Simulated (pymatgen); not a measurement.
# Diffraction lines of KAlH₄

KAlH₄ is orthorhombic, space group Pnma (No. 62). This is a computed pattern, not a measured one: kinematic X-ray intensities for X-rays of 1 Å from 1° to 30°, with B factors of 1.2 to 1.8 Å² and neutral spherical atoms. Only the 25 strongest lines are included.

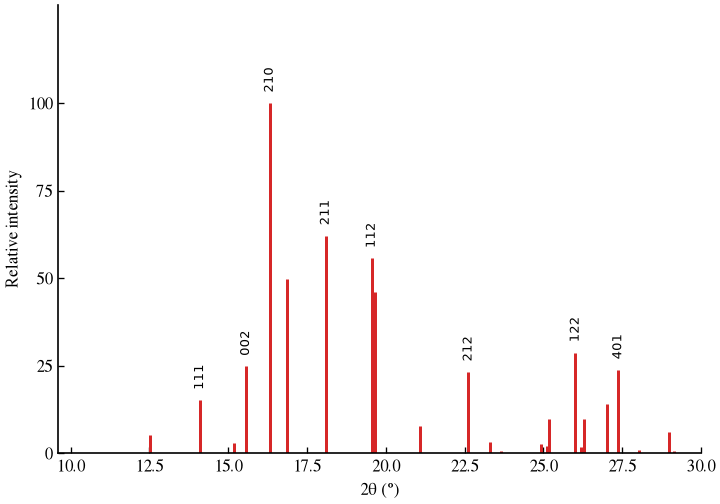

**Where would the line at 18.09° stand with Cr Kα radiation (2.291 Å)?** The spacing stays at 3.181 Å, so sin θ = 2.291 / (2 × 3.181) = 0.3601 and 2θ = 42.2°.

**Which spacing of lattice planes gives the strongest line?** d = λ / (2 sin θ) = 1.0000 / (2 × sin 8.155°) = 3.525 Å; the planes are (210).

Cost of the run (pymatgen, X-ray powder pattern, KAlH4): 1.4 s of wall time on 1 thread of Arm Neoverse V2, shared host.
